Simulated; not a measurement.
# A hop: V_H in AlH₃

An H vacancy in AlH₃ (R3̄c), in a supercell of 64 atoms with charge +1. A path for an H atom between two relaxed sites was found by the nudged elastic band method with seven images, the highest of which climbs to the saddle (r²SCAN). Points are images; the line only guides the eye.

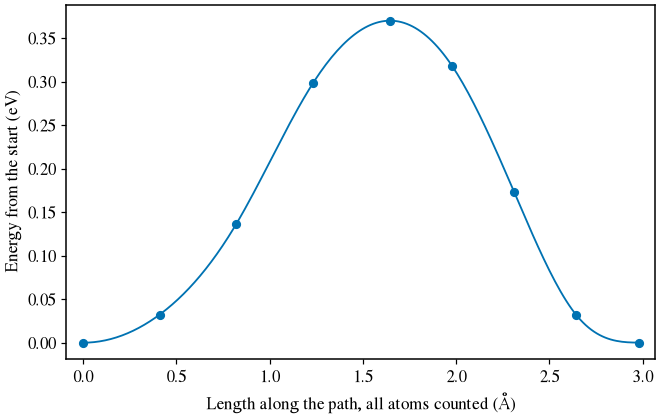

The barrier is 0.37 eV, the same both ways to within 0.01 eV. At the highest image the moving H atom is 1.61 Å from its nearest neighbour, an Al atom, against 1.69 Å at the start. With an assumed attempt frequency of 10¹³ per second, that means about 7.8 × 10⁹ hops per second at 600 K. No image-charge correction is applied; it largely cancels along a path at fixed charge. Whether AlH₃ takes this structure at room conditions isn't tested here.

Unless a measurement is named, the values are calculated.

Run time: 4.7 min on 4 threads of Arm Neoverse V1, shared host (nudged elastic band, r2SCAN, Al16H47, 63 atoms, charge +1, k-mesh 1×1×1, cutoff 500 eV).
